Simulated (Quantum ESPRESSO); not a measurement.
# VS2: which magnetic order is lowest, part 2 of 3

A self-consistent run ends on one state, which hangs on the start. Several orders of VS2 are started in Quantum ESPRESSO and their energies compared.

Quantum ESPRESSO 7.5; PBE; plane waves with GBRV 1.5 PBE potentials, no spin-orbit coupling.

So far, absolute magnetization (μB): step 2 (run 1 (ferro +)) 0.882.

## 3. Start 2: antiferro q=(0,1/2,1/2) +−

The cell is doubled to 6 atoms to hold this order. The wavevector q is in fractions of the reciprocal vectors of the crystal's primitive cell, as the cells of these inputs are built from it; moments change sign between cells as cos(2π q·R).

The input, pw.py:

```python
from ase import Atoms
from ase.calculators.espresso import Espresso, EspressoProfile

atoms = Atoms(['V', 'V', 'S', 'S', 'S', 'S'],
    cell=[[3.26966523, 0.0, 0.0],
         [-3.26966523, 5.6632263, 0.0],
         [-1.63483261, 2.83161315, 5.93307177]],
    scaled_positions=[[0.0, 0.0, 0.0],
         [0.0, 0.5, 0.0],
         [0.66666667, 0.786355, 0.76062333],
         [0.66666667, 0.286355, 0.76062333],
         [0.33333333, 0.213645, 0.23937667],
         [0.33333333, 0.713645, 0.23937667]],
    pbc=True,
    magmoms=[2.0, -2.0, 0.0, 0.0, 0.0, 0.0])
input_data = {
    'control': {'calculation': 'scf', 'prefix': 'pwscf', 'outdir': './tmp', 'disk_io': 'nowf', 'tprnfor': True, 'tstress': True},
    'system': {'ecutwfc': 40.0, 'ecutrho': 280.0, 'nbnd': 35, 'occupations': 'smearing', 'smearing': 'fd', 'degauss': 0.00367493, 'nspin': 2},
    'electrons': {'conv_thr': 1.2e-08, 'electron_maxstep': 150, 'mixing_beta': 0.3},
}
atoms.calc = Espresso(
    profile=EspressoProfile(command='mpirun -n 2 pw.x -nk 2', pseudo_dir='pseudo'),
    pseudopotentials={'V': 'v_pbe_v1.4.uspp.F.UPF', 'S': 's_pbe_v1.4.uspp.F.UPF'},
    input_data=input_data,
    kpts=(8, 4, 4),
    koffset=(0, 0, 0))
atoms.get_potential_energy()
energy = atoms.calc.results['free_energy']
print(f'free energy: {energy:.6f} eV')
print('site moments (muB):', atoms.get_magnetic_moments().round(3))
```

The input, espresso.pwi:

```
&CONTROL
   calculation      = 'scf'
   tstress          = .true.
   tprnfor          = .true.
   outdir           = './tmp'
   prefix           = 'pwscf'
   disk_io          = 'nowf'
   pseudo_dir       = 'pseudo'
/
&SYSTEM
   nbnd             = 35
   ecutwfc          = 40.0
   ecutrho          = 280.0
   occupations      = 'smearing'
   degauss          = 0.00367493
   smearing         = 'fd'
   nspin            = 2
   starting_magnetization(1) = 2.0
   starting_magnetization(2) = -2.0
   starting_magnetization(3) = 0.0
   ntyp             = 3
   nat              = 6
   ibrav            = 0
/
&ELECTRONS
   electron_maxstep = 150
   conv_thr         = 1.2e-08
   mixing_beta      = 0.3
/
&IONS
/
&CELL
/
&FCP
/
&RISM
/
ATOMIC_SPECIES
V  50.9415 v_pbe_v1.4.uspp.F.UPF
V1 50.9415 v_pbe_v1.4.uspp.F.UPF
S  32.06 s_pbe_v1.4.uspp.F.UPF

K_POINTS automatic
8 4 4  0 0 0

CELL_PARAMETERS angstrom
3.26966523000000 0.00000000000000 0.00000000000000
-3.26966523000000 5.66322630000000 0.00000000000000
-1.63483261000000 2.83161315000000 5.93307177000000

ATOMIC_POSITIONS angstrom
V  0.0000000000 0.0000000000 0.0000000000  
V1 -1.6348326150 2.8316131500 0.0000000000  
S  -1.6348325948 6.6070973406 4.5128328068  
S  0.0000000202 3.7754841906 4.5128328068  
S  -0.0000000152 1.8877421094 1.4202389632  
S  -1.6348326302 4.7193552594 1.4202389632
```

On the command line:

```
$ OMP_NUM_THREADS=1 python3 pw.py > pw.log
```

Output:

```text
[banner, memory and clock lines left out]
free energy: -5264.265517 eV
site moments (muB): [ 0.004 -0.003  0.    -0.     0.    -0.   ]

--- espresso.pwo ---
Program PWSCF v.7.5 starts

Warning: card &CELL ignored
Warning: card &FCP ignored
Warning: card &RISM ignored

     Message from routine setup:
     using ibrav=0 with symmetry is DISCOURAGED, use correct ibrav instead

     bravais-lattice index     =            0
     lattice parameter (alat)  =       6.1788  a.u.
     unit-cell volume          =     741.3843 (a.u.)^3
     number of atoms/cell      =            6
     number of atomic types    =            3
     number of electrons       =        50.00
     number of Kohn-Sham states=           35
     kinetic-energy cutoff     =      40.0000  Ry
     charge density cutoff     =     280.0000  Ry
     scf convergence threshold =      1.2E-08
     mixing beta               =       0.3000
     number of iterations used =            8  plain     mixing
     Exchange-correlation=  SLA  PW   PBX  PBC
                           (   1   4   3   4   0   0   0)

     celldm(1)=   6.178772  celldm(2)=   0.000000  celldm(3)=   0.000000
     celldm(4)=   0.000000  celldm(5)=   0.000000  celldm(6)=   0.000000

     crystal axes: (cart. coord. in units of alat)
               a(1) = (   1.000000   0.000000   0.000000 )
               a(2) = (  -1.000000   1.732051   0.000000 )
               a(3) = (  -0.500000   0.866025   1.814581 )

     reciprocal axes: (cart. coord. in units 2 pi/alat)
               b(1) = (  1.000000  0.577350 -0.000000 )
               b(2) = (  0.000000  0.577350 -0.275546 )
               b(3) = (  0.000000 -0.000000  0.551091 )

     PseudoPot. # 1 for V  read from file:
     v_pbe_v1.4.uspp.F.UPF
     Pseudo is Ultrasoft + core correction, Zval = 13.0

     PseudoPot. # 2 for V  read from file:
     v_pbe_v1.4.uspp.F.UPF
     Pseudo is Ultrasoft + core correction, Zval = 13.0

     PseudoPot. # 3 for S  read from file:
     s_pbe_v1.4.uspp.F.UPF
     Pseudo is Ultrasoft + core correction, Zval =  6.0

     atomic species   valence    mass     pseudopotential
     V                13.00    50.94150     V ( 1.00)
     V1               13.00    50.94150     V ( 1.00)
     S                 6.00    32.06000     S ( 1.00)

     Starting magnetic structure
     atomic species   magnetization
     V               0.154
     V1             -0.154
     S               0.000

      4 Sym. Ops., with inversion, found

   Cartesian axes

     site n.     atom                  positions (alat units)
         1        V      tau(   1) = (   0.0000000   0.0000000   0.0000000  )
         2        V1     tau(   2) = (  -0.5000000   0.8660254   0.0000000  )
         3        S      tau(   3) = (  -0.5000000   2.0207259   1.3802125  )
         4        S      tau(   4) = (   0.0000000   1.1547005   1.3802125  )
         5        S      tau(   5) = (  -0.0000000   0.5773503   0.4343683  )
         6        S      tau(   6) = (  -0.5000000   1.4433757   0.4343683  )

     number of k points=    56  Fermi-Dirac smearing, width (Ry)=  0.0037
                       cart. coord. in units 2pi/alat
        k(    1) = (   0.0000000   0.0000000   0.0000000), wk =   0.0078125
        k(    2) = (   0.0000000   0.0000000   0.1377729), wk =   0.0156250
        k(    3) = (   0.0000000   0.0000000  -0.2755457), wk =   0.0078125
        k(    4) = (   0.0000000   0.1443376  -0.0688864), wk =   0.0156250
        k(    5) = (   0.0000000   0.1443376  -0.3444322), wk =   0.0156250
        [... 51 further k-points ...]

     Dense  grid:    58687 G-vectors     FFT dimensions: (  36,  72,  72)

     Smooth grid:    25329 G-vectors     FFT dimensions: (  25,  50,  54)

     Check: negative core charge=   -0.000001
     Generating pointlists ...
     new r_m :   0.2980 (alat units)  1.8415 (a.u.) for type    1
     new r_m :   0.2980 (alat units)  1.8415 (a.u.) for type    2
     new r_m :   0.2980 (alat units)  1.8415 (a.u.) for type    3

     Initial potential from superposition of free atoms

     starting charge      49.9974, renormalised to      50.0000

     negative rho (up, down):  8.746E-04 8.746E-04
     Starting wfcs are   36 randomized atomic wfcs

     Self-consistent Calculation

     iteration #  1     ecut=    40.00 Ry     beta= 0.30
     Davidson diagonalization with overlap
     ethr =  1.00E-02,  avg # of iterations =  5.0

     Threshold (ethr) on eigenvalues was too large:
     Diagonalizing with lowered threshold

     Davidson diagonalization with overlap
     ethr =  6.00E-04,  avg # of iterations =  1.8

     negative rho (up, down):  9.812E-04 9.812E-04

     total energy              =    -386.84447779 Ry
     estimated scf accuracy    <       0.33514475 Ry

     total magnetization       =    -0.00 Bohr mag/cell
     absolute magnetization    =     2.22 Bohr mag/cell

     iteration #  2     ecut=    40.00 Ry     beta= 0.30
     Davidson diagonalization with overlap
     ethr =  6.70E-04,  avg # of iterations =  3.1

     negative rho (up, down):  9.620E-04 9.620E-04

     total energy              =    -386.83981808 Ry
     estimated scf accuracy    <       0.38553894 Ry

     total magnetization       =     0.00 Bohr mag/cell
     absolute magnetization    =     2.66 Bohr mag/cell

     [... further iterations left out ...]

     iteration # 28     ecut=    40.00 Ry     beta= 0.30
     Davidson diagonalization with overlap
     ethr =  1.22E-10,  avg # of iterations =  2.1

     negative rho (up, down):  1.070E-03 1.070E-03

     total energy              =    -386.91641272 Ry
     estimated scf accuracy    <       0.00000002 Ry

     total magnetization       =     0.00 Bohr mag/cell
     absolute magnetization    =     0.01 Bohr mag/cell

     iteration # 29     ecut=    40.00 Ry     beta= 0.30
     Davidson diagonalization with overlap
     ethr =  3.43E-11,  avg # of iterations =  3.6

     negative rho (up, down):  1.070E-03 1.070E-03

     Magnetic moment per site  (integrated on atomic sphere of radius R)
     atom   1 (R=0.298)  charge= 10.6743  magn=  0.0035
     atom   2 (R=0.298)  charge= 10.6743  magn= -0.0033
     atom   3 (R=0.298)  charge=  3.9789  magn=  0.0000
     atom   4 (R=0.298)  charge=  3.9789  magn= -0.0001
     atom   5 (R=0.298)  charge=  3.9789  magn=  0.0000
     atom   6 (R=0.298)  charge=  3.9789  magn= -0.0001

     End of self-consistent calculation

     Number of k-points >= 100: set verbosity='high' to print the bands.

     the Fermi energy is     8.2942 ev

!    total energy              =    -386.91641282 Ry
     estimated scf accuracy    <          6.2E-09 Ry
     smearing contrib. (-TS)   =      -0.00424035 Ry
     internal energy E=F+TS    =    -386.91217248 Ry

     The total energy is F=E-TS. E is the sum of the following terms:
     one-electron contribution =    -231.31277117 Ry
     hartree contribution      =     132.74684709 Ry
     xc contribution           =     -72.91037191 Ry
     ewald contribution        =    -215.43587648 Ry

     total magnetization       =     0.00 Bohr mag/cell
     absolute magnetization    =     0.01 Bohr mag/cell

     convergence has been achieved in  29 iterations

     negative rho (up, down):  1.070E-03 1.070E-03

     Forces acting on atoms (cartesian axes, Ry/au):

     atom    1 type  1   force =     0.00000000    0.00000000   -0.00000000
     atom    2 type  2   force =     0.00000000    0.00000000   -0.00000000
     atom    3 type  3   force =     0.00000000   -0.00001053   -0.00601493
     atom    4 type  3   force =     0.00000000   -0.00001302   -0.00601414
     atom    5 type  3   force =     0.00000000    0.00001053    0.00601493
     atom    6 type  3   force =     0.00000000    0.00001302    0.00601414

     Total force =     0.012029     Total SCF correction =     0.000048

     Computing stress (Cartesian axis) and pressure

     negative rho (up, down):  1.070E-03 1.070E-03
          total   stress  (Ry/bohr**3)                   (kbar)     P=      -17.19
  -0.00024262  -0.00000000   0.00000000          -35.69       -0.00        0.00
   0.00000000  -0.00024295   0.00000026            0.00      -35.74        0.04
   0.00000000   0.00000026   0.00013491            0.00        0.04       19.85
```

Run time: 6.7 min. Hardware: 2 MPI ranks of Arm Neoverse V1, shared host; peak memory 0.63 GiB; 13 min of CPU time.

Spin moment in the atom's sphere by atom:

```csv
atom,spin moment in the atom's sphere (μB)
V1,0.0035
V2,-0.0033
S3,0.0000
S4,-0.0001
S5,0.0000
S6,-0.0001
```

Numbers from this step:

- smearing term TS: 0.05769 eV
- pressure: -1.719 GPa
- magnetization: 0 μB
- absolute magnetization: 0.009 μB
- final state: non-magnetic

## 4. Run 3 (antiferro q=(0,0,1/2) +−)

This order needs a doubled cell of 6 atoms.

Changes to pw.py since step 3:

```diff
@@ -5,10 +5,10 @@
     cell=[[3.26966523, 0.0, 0.0],
-         [-3.26966523, 5.6632263, 0.0],
-         [-1.63483261, 2.83161315, 5.93307177]],
+         [-1.63483261, 2.83161315, 0.0],
+         [0.0, 0.0, 11.86614354]],
     scaled_positions=[[0.0, 0.0, 0.0],
-         [0.0, 0.5, 0.0],
-         [0.66666667, 0.786355, 0.76062333],
-         [0.66666667, 0.286355, 0.76062333],
-         [0.33333333, 0.213645, 0.23937667],
-         [0.33333333, 0.713645, 0.23937667]],
+         [0.0, 0.0, 0.5],
+         [0.66666667, 0.33333333, 0.38031166],
+         [0.66666667, 0.33333333, 0.88031166],
+         [0.33333333, 0.66666667, 0.11968834],
+         [0.33333333, 0.66666667, 0.61968834]],
     pbc=True,
@@ -24,3 +24,3 @@
     input_data=input_data,
-    kpts=(8, 4, 4),
+    kpts=(8, 8, 2),
     koffset=(0, 0, 0))
```

On the command line:

```
$ OMP_NUM_THREADS=1 python3 pw.py > pw.log
```

Output:

```text
     [... lines left out ...]
free energy: -5264.314471 eV
site moments (muB): [ 0.576 -0.576  0.031 -0.031 -0.031  0.031]
--- espresso.pwo ---
Program PWSCF v.7.5 starts
     [... lines left out ...]
     number of atoms/cell      =            6
     [... lines left out ...]
     number of electrons       =        50.00
     number of Kohn-Sham states=           35
     kinetic-energy cutoff     =      40.0000  Ry
     charge density cutoff     =     280.0000  Ry
     scf convergence threshold =      1.2E-08
     [... lines left out ...]
     12 Sym. Ops., with inversion, found
     [... lines left out ...]
     number of k points=    20  Fermi-Dirac smearing, width (Ry)=  0.0037
     [... lines left out ...]
     iteration # 18     ecut=    40.00 Ry     beta= 0.30
     [... lines left out ...]
     Magnetic moment per site  (integrated on atomic sphere of radius R)
     atom   1 (R=0.298)  charge= 10.6758  magn=  0.5760
     atom   2 (R=0.298)  charge= 10.6758  magn= -0.5758
     atom   3 (R=0.298)  charge=  3.9819  magn=  0.0312
     atom   4 (R=0.298)  charge=  3.9819  magn= -0.0313
     atom   5 (R=0.298)  charge=  3.9819  magn= -0.0313
     atom   6 (R=0.298)  charge=  3.9819  magn=  0.0312
     [... lines left out ...]
     the Fermi energy is     8.3291 ev
!    total energy              =    -386.92001087 Ry
     estimated scf accuracy    <          4.2E-09 Ry
     smearing contrib. (-TS)   =      -0.00158016 Ry
     [... lines left out ...]
     total magnetization       =     0.00 Bohr mag/cell
     absolute magnetization    =     1.63 Bohr mag/cell
     convergence has been achieved in  18 iterations
     [... lines left out ...]
     Total force =     0.012878     Total SCF correction =     0.000077
     [... lines left out ...]
          total   stress  (Ry/bohr**3)                   (kbar)     P=      -10.37
     [... lines left out ...]
```

Elapsed: 89 s, on 2 MPI ranks; peak memory 0.5 GiB; 3 min of CPU time.

Spin moment in the atom's sphere by atom:

```csv
atom,spin moment in the atom's sphere (μB)
V1,0.576
V2,-0.576
S3,0.031
S4,-0.031
S5,-0.031
S6,0.031
```

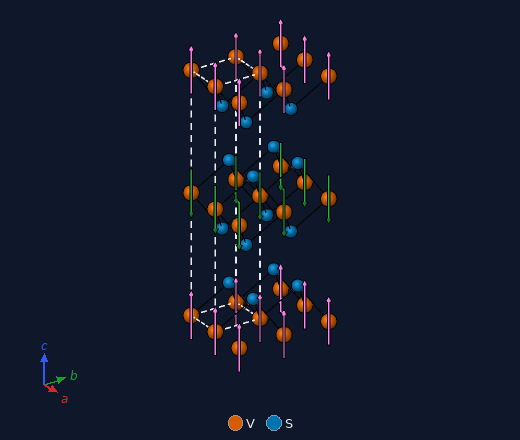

Spin moment in the atom's sphere as arrows, the longest 0.576 μB. Up and down stand for the sign. Arrows give size and sign along the axis of quantisation, drawn up and down the page. The two directions have two colours. Bonds to atoms that aren't drawn are left out. 2×2×1 cells are drawn. Some periodic images of atoms are drawn too.

Numbers from this step:

| Item | Value |
| --- | --- |
| smearing term TS | 0.02150 eV |
| pressure | -1.037 GPa |
| magnetization | 0 μB |
| absolute magnetization | 1.628 μB |
| final state | antiferromagnetic |

(Part 2 of 3 ends here.)

[Logs and program files are shortened in this print: banners, set-up blocks, solver, clock and traceback lines can be left out without a mark of their own.]

[Logs are printed without paths, hosts, clocks, repeated set-up lines and the standing remarks that a program may print on its own settings, such as how far it seeks lower states.]

[Hosts, paths, dates, database ids (printed as entryN), source tags and the programs' standing remarks are cut or masked in the printed files.]

[Where a cell is said to come from a database of computed structures, the database is the Materials Project.]
